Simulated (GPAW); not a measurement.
## How the form of the self-energy moves the gap of Ga2O3 (C2/m)

How much does the gap of Ga2O3 (C2/m) depend on the approximation to the self-energy?

Main program and level: GPAW 26.7.0; PBE and many-body steps on it, plane waves.

**What was measured.**

- Gap 4.65 eV: direct optical gap from Tauc extrapolation, as-deposited; optical transmittance, Tauc plot; film (polycrystalline sputtered film, about 164 nm, on sapphire, not annealed) on Al2O3 (0006) (“Effects of Post Annealing on Electrical Performance of Polycrystalline Ga2O3 Photodetector on Sapphire”, 2020, pmc:7206477).

- Gap 4.5 eV: optical absorption edge from ellipsometry; spectroscopic ellipsometry; film (oxidised 75 nm GaSe layer, annealed at 800 C in oxygen) on Al2O3 (“Thin Ga2O3 Layers by Thermal Oxidation of van der Waals GaSe Nanostructures for Ultraviolet Photon Sensing”, 2024, pmc:11320379).

- Gap 4.88 eV: optical direct gap from Tauc plot; optical transmission, Tauc plot; film (as-deposited 50 nm PLD film, (-201) oriented) on c-plane sapphire (“beta-phase (AlxGa1-x)2O3 thin film with Al composition more than 70%”, 2020, arxiv:2005.05799).

- Gap 5.135 eV: direct optical gap from Tauc plot, annealed film; UV-Vis absorption, Tauc plot; 300 K; film (RF sputtered on (0001) sapphire, annealed in air at 800 C, about 123 nm thick) (“High-Performance Deep Ultraviolet Photodetector Based on NiO/β-Ga2O3 Heterojunction”, 2020, pmc:7036083).

- Gap 4.91 eV: direct optical gap from Tauc plot, O2-annealed; optical transmittance, Tauc extrapolation; film (RF-sputtered polycrystalline film, 120 nm, annealed at 800 C for 40 min in O2) on 4H-SiC (“Influence of Annealing Atmosphere on the Characteristics of Ga2O3/4H-SiC n-n Heterojunction Diodes”, 2020, pmc:7013600).

This is a selection; 6 further reports are not listed.

Most raw output is cut from this account.

## 1. Set-up

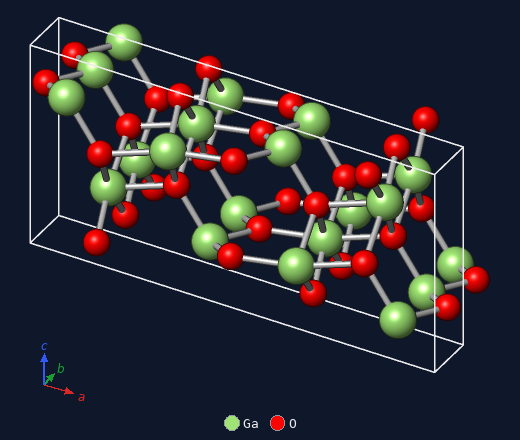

The starting structure, seen slightly off an axis (gallium green, oxygen red). 1×2×1 cells are drawn. This picture shows the conventional cell, with its axes. Some periodic images of atoms are drawn too.

Coordinates:

```xyz
10
Lattice="6.1070 -1.5185 0.0000 6.1070 1.5185 0.0000 -1.3860 0.0000 5.6300" Properties=species:S:1:pos:R:3 pbc="T T T"
Ga    0.0041    0.0000    4.4736
Ga   10.8240    0.0000    1.1564
Ga    7.6096    0.0000    1.7679
Ga    3.2184    0.0000    3.8621
O     1.8570    0.0000    0.6182
O     8.9710    0.0000    5.0118
O     1.3361    0.0000    3.1708
O     9.4919    0.0000    2.4592
O     5.7013    0.0000    1.4447
O     5.1267    0.0000    4.1853
```

The cell and positions come from the Crystallography Open Database and are kept as given unless a step says otherwise.

## 2. Empty states on the mesh, 4×4×4 mesh, 134 bands

This step: GPAW 26.7.0; DFT, PBE, plane waves, PAW.

The sums over transitions need many empty states on a uniform mesh; this step solves for them.

run.py reads:

```python
import json
import numpy as np
from gpaw.mpi import world
from gpaw import GPAW

calc = GPAW('gs.gpw').fixed_density(kpts={'size': (4, 4, 4), 'gamma': True},
    nbands=156,
    convergence={'bands': 134},
    txt='nscf.txt')
calc.write('full.gpw', mode='all')
res = {}
kpts = calc.get_ibz_k_points()
res['kpts'] = kpts
res['eigenvalues'] = [calc.get_eigenvalues(kpt=k) for k in range(len(kpts))]
res['n_electrons'] = calc.get_number_of_electrons()

if world.rank == 0:
    with open('result.json', 'w') as f:
        json.dump(res, f, default=lambda x: x.tolist())
```

Command:

```console
$ mpirun -n 4 gpaw python run.py
```

Wall time 2.5 min (4 MPI ranks of Arm Neoverse V1, shared host); peak memory 1.3 GiB; 9.9 min of CPU time.

Numbers from this step:

```yaml
gap: 2.431 eV
k_of_the_valence_top: 0.5, 0.5, 0.5
k_of_the_conduction_bottom: 0, 0, 0
least_direct_gap: 2.460 eV
k_points_computed: 24
lowest_point_of_the_top_converged_band_above_the_valence_top: 51.5475 eV
```

On this mesh the gap is 2.431 eV.

## 3. G0W0, Godby-Needs plasmon pole

Now the one-shot GW correction: screening in the RPA, then the self-energy of the levels asked for.

This step: G0W0 with a vertex from the rALDA kernel on PBE, plane waves, PAW.

run.py reads:

```python
import json
import numpy as np
from gpaw.mpi import world
from gpaw.response.g0w0 import G0W0

gw = G0W0('full.gpw',
    filename='gw',
    kpts=[0, 23],
    bands=(22, 26),
    ecut=65,
    nbands=124,
    integrate_gamma='WS',
    ppa=True,
    xc='rALDA',
    fxc_mode=None,
    fxc_modes=['GWP', 'GWS', 'GWG'],
    do_GW_too=True)
gw.calculate()
res = {mode: {k: v for k, v in r.items() if k != 'sigma_eskwn'}
       for mode, r in gw.all_results.items()}

if world.rank == 0:
    with open('result.json', 'w') as f:
        json.dump(res, f, default=lambda x: x.tolist())
```

Command:

```console
$ mpirun -n 4 gpaw python run.py
```

Elapsed: 24 min, on 4 MPI ranks; peak memory 9.2 GiB.

Numbers from this step:

```
gap with the vertex in the polarisability    : 4.071 eV
gap with the vertex in the self-energy       : 4.694 eV
gap with the vertex in both                  : 4.435 eV
G0W0 gap on the points computed              : 4.349 eV
least direct G0W0 gap on the computed points : 4.349 eV
Z at the valence top                         : 0.7877
Z at the conduction bottom                   : 0.8469
starting gap on the mesh                     : 2.431 eV
k of the valence top                         : 0.5, 0.5, 0.5
k of the conduction bottom                   : 0, 0, 0
```

The gap on the mesh goes from 2.43 eV to 4.35 eV, a correction of +1.92 eV.

## 4. G0W0 with rALDA vertex

run.py: that of step 3 with these lines changed.

```diff
@@ -9,4 +9,4 @@
     bands=(22, 26),
-    ecut=65,
-    nbands=124,
+    ecut=39,
+    nbands=57,
     integrate_gamma='WS',
@@ -14,5 +14,3 @@
     xc='rALDA',
-    fxc_mode=None,
-    fxc_modes=['GWP', 'GWS', 'GWG'],
-    do_GW_too=True)
+    fxc_mode='GWG')
 gw.calculate()
```

Command:

```console
$ mpirun -n 4 gpaw python run.py
```

The job ended after 7.4 min (4 MPI ranks; peak memory 4.7 GiB; 30 min of CPU time).

This step gave:

```yaml
quasiparticle_gap_on_the_points_computed: 4.811 eV
least_direct_quasiparticle_gap_on_the_computed_points: 4.826 eV
z_at_the_valence_top: 0.7902
z_at_the_conduction_bottom: 0.8547
starting_gap_on_the_mesh: 2.431 eV
k_of_the_valence_top: 0.5, 0.5, 0.5
k_of_the_conduction_bottom: 0, 0, 0
```

Against G0W0 in GPAW (4×4×4 mesh, 124 bands, screening to 65 eV, Godby-Needs plasmon pole), the gap moves by +0.462 eV.

## 5. Side by side

Times are wall times on 4 MPI ranks of Arm Neoverse V1, shared host, good to a factor of about two.

| run | mesh | bands | screening cutoff (eV) | DFT gap (eV) | gap on the mesh (eV) | direct (eV) | time |
| --- | --- | --- | --- | --- | --- | --- | --- |
| G0W0, Godby-Needs plasmon pole | 4×4×4 | 124 | 65 | 2.431 | 4.349 | 4.349 | 24 min |
| G0W0 with rALDA vertex | 4×4×4 | 57 | 39 | 2.431 | 4.811 | 4.826 | 7.4 min |

## 6. Outcome

```yaml
g0w0_godby_needs_plasmon_pole: 4.349 eV
g0w0_with_ralda_vertex: 4.811 eV
known_limits: not at the basis limit; no spin-orbit coupling
```

In words: G0W0 with rALDA vertex: +0.462 eV against G0W0, Godby-Needs plasmon pole, at other bands or cutoff, so not like for like. With the rALDA kernel as a vertex the gap is 4.07 eV (in the polarisability), 4.69 eV (in the self-energy) and 4.44 eV (in both), against 4.35 eV without. Against experiment, by G0W0, Godby-Needs plasmon pole: the direct gap of 4.35 eV lies −0.30 eV from the measured 4.65 eV (direct, on Al2O3 (0006), 2020); the gap of 4.35 eV lies −0.15 eV from the measured 4.5 eV (optical, on Al2O3, 2024); the direct gap of 4.35 eV lies −0.53 eV from the measured 4.88 eV (direct, on c-plane sapphire, 2020); the direct gap of 4.35 eV lies −0.79 eV from the measured 5.135 eV (direct, 300 K, 2020); the direct gap of 4.35 eV lies −0.56 eV from the measured 4.91 eV (direct, on 4H-SiC, 2020). An exciton line or allowed optical edge lies below the quasiparticle gap by the binding energy; a forbidden edge can push the onset above it. These are gaps on the mesh, at modest bands and cutoff. The calculation has static nuclei and no excitons; a measured gap holds zero-point and thermal motion, which mostly lowers it. Bands and cutoff are finite, so the gap is not at the basis limit. The miss can reach some tenths of an eV and take either sign; the mesh is an error of its own. These stock PAW sets were not made for GW; the filled d or f shell of Ga lies in the frozen core, which bears on start and correction. In the G0W0 runs levels were corrected at 2 k points alone, so a gap called «on the mesh» is the least over those, and an edge elsewhere would be missed. Mesh or cutoff lie under what a gap needs, so these runs test behaviour and cost; their gaps are not to be quoted. The many-body steps are scalar-relativistic: spin-orbit coupling is not in them.

[Paths, hosts, dates, memory and timing lines, banners, echoed tables and standing remarks are left out of the program output.]

[Logs are printed without paths, hosts, clocks, repeated set-up lines and the standing remarks that a program may print on its own settings, such as how far it seeks lower states.]

[Runs of the session that timed out or met a known fault of the program may be left out.]

[Hosts, paths, dates, database ids (printed as entryN), source tags and the programs' standing remarks are cut or masked in the printed files.]
